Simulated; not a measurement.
Run report: Sn32SO31, single-point calculation (part 1 of 2)

- system: Sn32SO31 (defect cell, 64 atoms in the cell)
- method: DFT PBE, scalar-relativistic, plane waves, PAW, spin-polarised

The structure derives from a Materials Project entry.

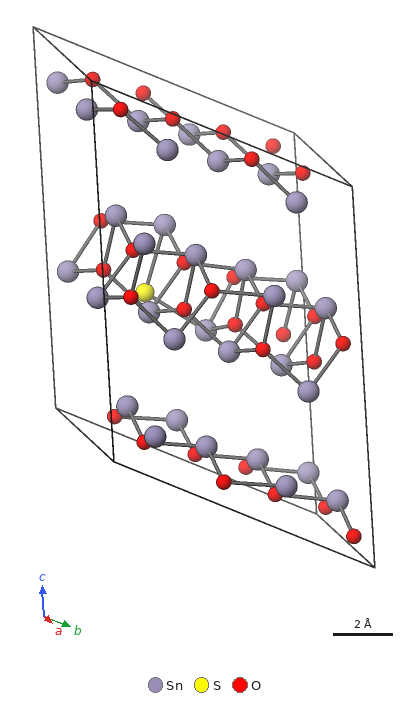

The input geometry (ball-and-stick view of the cell of the calculation, seen slightly off an axis). An atom can appear more than once, as a periodic image. Near neighbours in the periodic cell (some may lie outside the picture): Sn has 3 O at 2.13 to 2.18 Å; Sn has 2 O at 2.13 to 2.19 Å and 1 S at 2.58 Å; S has 3 Sn at 2.58 Å; O has 3 Sn at 2.13 to 2.19 Å.

## Input file
```yaml
crystal:
  lattice:
    - [-6.71001, 0.0, -8.44394]
    - [-6.71001, 0.0, 8.44394]
    - [6.71001, 11.348208, 0.0]
  atoms:
    - { symbol: Sn, position: [0.9215855806, 0.1848391104, 0.1063925706] }
    - { symbol: Sn, position: [0.9331287323, 0.6827690094, 0.6157306102] }
    - { symbol: Sn, position: [0.4294120831, 0.1887585017, 0.1170876504] }
    - { symbol: Sn, position: [0.9279586478, 0.1855178352, 0.6134674212] }
    - { symbol: Sn, position: [0.6823580058, 0.4386775011, 0.6197879528] }
    - { symbol: Sn, position: [0.4279890039, 0.6855263205, 0.6133262547] }
    - { symbol: Sn, position: [0.9283891516, 0.6876922248, 0.1170763776] }
    - { symbol: Sn, position: [0.6782716056, 0.9389458361, 0.1137880034] }
    - { symbol: Sn, position: [0.4292594038, 0.1886634432, 0.6177612556] }
    - { symbol: Sn, position: [0.2001856801, 0.4273835748, 0.627392641] }
    - { symbol: Sn, position: [0.6797220955, 0.4362662451, 0.1159404308] }
    - { symbol: Sn, position: [0.4282656135, 0.6888104945, 0.1170305558] }
    - { symbol: Sn, position: [0.1767229965, 0.939189938, 0.1158712773] }
    - { symbol: Sn, position: [0.6829822477, 0.9361527152, 0.6190042531] }
    - { symbol: Sn, position: [0.174892502, 0.4355647582, 0.1137988464] }
    - { symbol: Sn, position: [0.1812511196, 0.937555048, 0.619699945] }
    - { symbol: Sn, position: [0.0653985216, 0.0661786094, 0.3855320803] }
    - { symbol: Sn, position: [0.0629449895, 0.5748379008, 0.8865095629] }
    - { symbol: Sn, position: [0.5601969541, 0.0694509978, 0.3876270107] }
    - { symbol: Sn, position: [0.0638428373, 0.0691488549, 0.8818640162] }
    - { symbol: Sn, position: [0.8104735142, 0.3237892787, 0.8816947879] }
    - { symbol: Sn, position: [0.5636683393, 0.5737998736, 0.8871359477] }
    - { symbol: Sn, position: [0.065392299, 0.5940011247, 0.3780715009] }
    - { symbol: Sn, position: [0.8157174713, 0.8201433554, 0.3867955148] }
    - { symbol: Sn, position: [0.5579485911, 0.0713034961, 0.8817175758] }
    - { symbol: Sn, position: [0.3133705864, 0.3235029898, 0.8871378257] }
    - { symbol: Sn, position: [0.7842133829, 0.312816194, 0.3781067053] }
    - { symbol: Sn, position: [0.5668066932, 0.5712376442, 0.3868045256] }
    - { symbol: Sn, position: [0.3183146352, 0.8276061675, 0.3875566114] }
    - { symbol: Sn, position: [0.8127731072, 0.8180433439, 0.8818563073] }
    - { symbol: Sn, position: [0.3194945787, 0.3201870605, 0.3854121664] }
    - { symbol: Sn, position: [0.3117092227, 0.8236314074, 0.8865241714] }
    - { symbol: S, position: [0.043363146, 0.3683207954, 0.4115679834] }
    - { symbol: O, position: [0.0381661411, 0.9065806854, 0.9447051034] }
    - { symbol: O, position: [0.5469900694, 0.4092019847, 0.4497874649] }
    - { symbol: O, position: [0.0361676921, 0.4093929435, 0.9449889428] }
    - { symbol: O, position: [0.7882675998, 0.6575556887, 0.947079678] }
    - { symbol: O, position: [0.5356144006, 0.9088876953, 0.9449964716] }
    - { symbol: O, position: [0.0406854732, 0.9027903896, 0.4496499638] }
    - { symbol: O, position: [0.7830798223, 0.1517899545, 0.4436646354] }
    - { symbol: O, position: [0.5381495192, 0.4106867215, 0.9487929511] }
    - { symbol: O, position: [0.2880889068, 0.6598074034, 0.947845754] }
    - { symbol: O, position: [0.7917030387, 0.6564136913, 0.4479424866] }
    - { symbol: O, position: [0.5422030557, 0.9086049883, 0.4506244061] }
    - { symbol: O, position: [0.2899710401, 0.1572368355, 0.447023442] }
    - { symbol: O, position: [0.7815841681, 0.1553127931, 0.936841772] }
    - { symbol: O, position: [0.291904143, 0.6607574072, 0.4435747151] }
    - { symbol: O, position: [0.289546076, 0.1588523862, 0.9470840997] }
    - { symbol: O, position: [0.8381483282, 0.959887292, 0.0484397654] }
    - { symbol: O, position: [0.8439226755, 0.4581763655, 0.5538504822] }
    - { symbol: O, position: [0.3425592807, 0.9639045387, 0.0562025839] }
    - { symbol: O, position: [0.8444392686, 0.9609593246, 0.5555506663] }
    - { symbol: O, position: [0.592621364, 0.2132008032, 0.556994895] }
    - { symbol: O, position: [0.3607796487, 0.4610696484, 0.5605660368] }
    - { symbol: O, position: [0.8409988337, 0.4612088109, 0.0526177411] }
    - { symbol: O, position: [0.5917787602, 0.7144712248, 0.055385359] }
    - { symbol: O, position: [0.3439757895, 0.9645085786, 0.5569517821] }
    - { symbol: O, position: [0.0996840491, 0.2000756355, 0.5606965875] }
    - { symbol: O, position: [0.5914598314, 0.2116920473, 0.0526452307] }
    - { symbol: O, position: [0.3409601533, 0.4636514917, 0.0553910612] }
    - { symbol: O, position: [0.0923341854, 0.713668582, 0.0561911149] }
    - { symbol: O, position: [0.5947519735, 0.7113127374, 0.5555456062] }
    - { symbol: O, position: [0.0886144119, 0.2103408668, 0.0484697377] }
    - { symbol: O, position: [0.0958515849, 0.7100277906, 0.5538796968] }
magnetization:
  spin_polarized: true
basis:
  ecutwfc: 420
  fft_grid_basis: typed
kpoints:
  mp_grid: { grid: [1, 1, 1] }
hamiltonian:
  xc: pbe
  pseudopotentials: { kind: paw }
scf:
  occupations: { method: gaussian, width: 0.05 }
  n_extra_bands: 23
output:
  forces: true
  stress: false
  eigenvalues: true
  bader: false
  write_density: false
  volumetric_format: npy
  populations: true
  band_densities:
    - { e_range: [-1.51, -0.9] }
    - { e_range: [0.9, 1.51] }
    - { e_range: [-0.94, -0.88] }
    - { e_range: [-1.79, -1.18] }
    - { e_range: [-2.97, -1.96] }
  dos:
    e_range: [-30, 8]
    de: 0.02
    method: { smearing: { sigma: 0.03, scheme: gaussian } }
    projected: { site_lists: { O: [O], S: [S], Sn: [Sn] } }
checkpoint:
  read: start.run
  write: ck
  compress: false
  write_wavefunctions: false
  write_every: 100000
```

Launched with:
```bash
dft run input.yaml --threads 8 --pin off --max-ram 16384MiB --backend cpu --events-out ev --progress --plain --runs-dir out
```

## The program's output
```
Warning: checkpoint.read: spin seed differs: saved 9bc740f67486…, current ec00cef56297…; the loaded state replaces the seed-built initial guess (but the starting_ns of a DFT+U solve that opens without the state's occupation matrices), so the run may converge into the producing seed's basin, or, where the symmetry group that follows from this deck's starting moments and starting_ns does not hold the saved magnetisation, lose that magnetisation at its first build. Where atoms have moved since the state was saved, this difference can also decide whether moments are moved with them. A self-consistent run of this deck without the state starts from its starting moments and, under a DFT+U term, its starting_ns
scf.n_extra_bands = 23 over 320 filled bands (N_el = 640.0): the run solves 343 bands
Engine: dft, aarch64-unknown-linux-gnu
Pseudopotentials: kind: paw
Pseudopotential: Sn, paw, valence charge 14, recommended cutoff 420 eV (normal), Sn.paw
Pseudopotential: S, paw, valence charge 6, recommended cutoff 420 eV (normal), S.paw
Pseudopotential: O, paw, valence charge 6, recommended cutoff 420 eV (normal), O.paw
Functional definition: PBE
  parameter kappa = 0.804
  parameter beta = 0.06672455060314922
  exchange = pbe_x(kappa = kappa, mu = beta*pi^2/3)
  correlation = pbe_c(beta = beta)
Crystal: 64 atoms, lattice volume = 1285.954 Å³
Basis set: ecut = 420 eV, 25067 PW (Γ), exchange–correlation on 150×150×180 points (8 copies of the dense FFT grid, shifted against one another)
Bands: 343, of which v1, the nominal top of the filled ones, is band 320 counted from 1 (319 counted from 0)
Symmetry: 1 space group operations
Space group: P1 (ITA 1), of the structure as read, at distance tolerance 1.1e-4 Å
k-points: 1
Non-local potential: Sn, projectors of the file, l = 0: 2, l = 1: 2, l = 2: 2, l = 3: 2
Non-local potential: S, projectors of the file, l = 0: 2, l = 1: 2, l = 2: 2
Non-local potential: O, projectors of the file, l = 0: 2, l = 1: 2, l = 2: 1
PAW form: soft (Blöchl's): semilocal exchange-correlation on the pseudo side does not see the compensation charge
PAW one-centre angular grid: Sn, 590 points (default); XC on 64 Gauss nodes
PAW one-centre angular grid: S, 110 points (default); XC on 64 Gauss nodes
PAW one-centre angular grid: O, 110 points (default); XC on 64 Gauss nodes
Initial density: read from a saved state, or passed on in memory by an earlier SCF of this step, an earlier step, the calling program or the single point that the run made first
Stability of the state it starts from, as read at its close in the collinear treatment: not read negative (Ritz values of 1 − χ₀K, real part plus size of imaginary part, from 0.89 to 0.93, by its mixing steps under no symmetry); its run was given moments
Initial wavefunctions: pseudopotential atomic-orbital guess
Functional: x = pbe(κ = 0.804, μ = 0.2195149727645171), c = pbe(β = 0.06672455060314922)
iter 1 solved again at ethr=4.87e-8 eV; its pass at ethr=3.10e-3 eV (dr2=3.12e-4 eV) is discarded
SCF iter   1: F=—  HF=-211265.399446 eV  |F-HF|=—  |Δ(HF+E_count)|=         —  Δρ=5.39e-7 (↑5.34e-7 ↓5.39e-7)  dr2=1.47e-8  dr2_m=9.15e-11  M=0.000 μB ∫|m|=0.000 μB  β_m=0.30  ethr=4.87e-8  ⟨swp⟩=4.0  Hψ=5110  notcnv=0
eigensolver tolerance schedule: the retry pair's looser diagonalisation over-reported the residual by 21243.06 of it (diagonalisation noise at 0.50 of the residual, at the tolerance the schedule requests for it); recorded, not acted on — ethr = c·dr2/N_el stays at c = 1.0e-1
preconditioner: auto → Resta (q_TF=auto, 2.429 Å⁻¹)  ε∞=3.6  [insulator: Δε(μ)=1.819 eV  Ē_g=16.289 eV  σ=0.050 eV  W_gap=1.00  n_scr=318 (ndim 8)  ℏωp=26.2 eV  f_vac=0.011  D(μ)=0.00/eV (n_scr^D=0)  ε∞_Penn≈3.6]
spin=Collinear: Resta preconditioning applied to the charge; magnetization (m = ρ↑ − ρ↓) channel mixes plain (no charge-response kernel on spin).
SCF iter   2: F=—  HF=-211265.400237 eV  |F-HF|=—  |Δ(HF+E_count)|=   7.91e-4  Δρ=2.67e-7 (↑2.58e-7 ↓2.67e-7)  dr2=3.27e-9  dr2_m=5.38e-11  M=0.000 μB ∫|m|=0.000 μB  β_m=0.35  ethr=2.29e-12  ⟨swp⟩=7.0  Hψ=3260  notcnv=0
SCF iter   3: F=-211265.400237 eV  HF=-211265.400237 eV  |F-HF|=4.95e-10  |Δ(HF+E_count)|=  8.73e-11  Δρ=9.79e-8 (↑9.79e-8 ↓9.29e-8)  dr2=4.12e-10  dr2_m=2.65e-11  M=0.000 μB ∫|m|=0.000 μB  ethr=1.00e-12  ⟨swp⟩=1.0  Hψ=1614  notcnv=0
SCF 1 converged in 3 iterations: F = -211265.400237 eV  dr2 = 4.12e-10
  greatest PAW one-centre occupation: 0.993 electrons in one spin orbital (limit 2), on the Sn atom at site 16 (counted from 0), in its partial waves of l = 2
NSCF: frozen V_eff on 1 k-points
SCF converged after 3 iterations
Magnetization: 0.0000 μB (320.0000 up, 320.0000 down)
Absolute magnetization: 0.0000 μB (∫|ρ↑−ρ↓|, with the PAW one-centre terms)
Spin contamination: 0.0000 ħ² per cell (⟨S²⟩ above its minimum at these occupations)
Per-site moments (μB) at R_I (Å): [(-2.5183007879617938e-9, 0.8820511748435022), (-5.690072285713524e-9, 0.8817928795742097), (-5.883904744876196e-9, 0.8831792694438151), (-4.268074361160257e-9, 0.884476766098624), (-2.482573544326839e-9, 0.8772311147452541), (-4.335693318337259e-9, 0.8845201603411518), (-5.8818782071570034e-9, 0.8831883902846798), (-2.026945397691305e-9, 0.8821854619714028), (-5.740858083913217e-10, 0.8831438651879037), (1.3382371096105995e-8, 0.9027180868048594), (-9.590313273137393e-9, 0.8805925534905131), (-4.67990942416285e-10, 0.8815758354623288), (-1.4538956406210194e-10, 0.8821491757306416), (-4.2009878893052274e-11, 0.8813763132786425), (-2.6148831506460323e-9, 0.8821908114335266), (-2.1164379243574167e-9, 0.8773130932419042), (-1.0837437592627252e-8, 0.89056338630665), (-2.7527476147626557e-9, 0.8810475990934077), (-2.0960376420132467e-9, 0.8827790301277252), (-7.632069648496536e-11, 0.8790274843360345), (-1.5956715221960947e-9, 0.8825396579901784), (1.3401864445174618e-9, 0.879788246235709), (9.615871583324355e-9, 0.8790423357247342), (-1.9458692988120233e-9, 0.8811881133908767), (-1.8535168294591973e-9, 0.8825346233263941), (1.4438440831549388e-9, 0.8798010965799996), (9.661694176254827e-9, 0.8788595830081647), (-1.8464540291707354e-9, 0.8811836760239641), (-2.1298228838492945e-9, 0.8827665716623029), (-3.3522768859849076e-10, 0.8790125974553639), (-1.1173423002153645e-8, 0.8905004859717949), (-2.57789534121703e-9, 0.8810063902259526), (-2.159159669299816e-6, 1.0646296551250958), (-8.539112671519578e-9, 0.8821491757306416), (1.5598428034158667e-8, 0.8772311147452541), (-1.4831471189701109e-8, 0.8821908114335266), (-3.935403615287134e-8, 0.8831883902846798), (-1.3921394799922731e-8, 0.8821854619714028), (1.54161944674368e-8, 0.8773130932419042), (6.048035801032972e-8, 0.884476766098624), (6.729403331609731e-8, 0.8805925534905131), (-6.418109817863796e-9, 0.8815758354623288), (2.681079487948635e-9, 0.8817928795742097), (1.3649152528938281e-9, 0.8813763132786425), (-8.15702404921588e-9, 0.8831438651879037), (3.053330568957245e-8, 0.8820511748435022), (5.968956681822722e-8, 0.8845201603411518), (-3.8944259285422423e-8, 0.8831792694438151), (2.9843074164372083e-9, 0.8790125974553639), (1.2750526957931574e-7, 0.8788595830081647), (3.757420911991521e-9, 0.8810063902259526), (6.299980787819065e-9, 0.8811881133908767), (-8.082299626165315e-9, 0.8827790301277252), (8.300635300941713e-8, 0.8905004859717949), (2.523450044863032e-9, 0.8825396579901784), (-7.781963331508308e-11, 0.879788246235709), (-6.355520786303606e-9, 0.8827665716623029), (8.797733637521344e-8, 0.89056338630665), (3.878261678553873e-9, 0.8825346233263941), (-9.068138908136572e-10, 0.8798010965799996), (6.789004429273779e-9, 0.8810475990934077), (5.0508393673913476e-9, 0.8811836760239641), (1.1816339927020398e-9, 0.8790274843360345), (1.293889437222083e-7, 0.8790423357247342)]
Free energy (F): -211265.400237 eV
Harris-Foulkes:  -211265.400237 eV  (|F-HF|=4.95e-10)
Internal energy: -211265.400237 eV  (E = F + TS)
E sigma→0 (E₀):  -211265.400237 eV
Fermi energy:    8.282417 eV
--- Per-component energies (eV) ---
  E_band       = -4004.447720
  E_kinetic    = 11470.299214
  E_local      = -47969.651862  (includes V_loc(G=0)·N_el)
  E_nonlocal   = 489.271609
  E_hartree    = 25259.873727
  E_xc         = -14618.015072
  E_vxc        = -6062.877356  (∫ρ·V_xc dr)
  E_paw        = -137846.258893  (= ΣΔE_a)
  E_vpaw       = -12451.310405  (= ΣTr[D̂ρ^β])
  E_aug_tail   = 0.074708  (compensation charges beyond the density's cutoff)
  E_ewald      = -48050.993667
  E_smearing   = -0.000000  (= −TS)
  E_closure    = 0.000000  (closes the sum)
  Σ components = -211265.400237   (vs F -211265.400237, Δ=0.00e0)
```

Time and hardware: the run behind this (64 atoms in its input, 3 SCF iterations) took 35 s of wall time on 8 threads of Arm Neoverse V1, with a peak memory of 4 GiB. The host was shared with other jobs. The program was a development build.
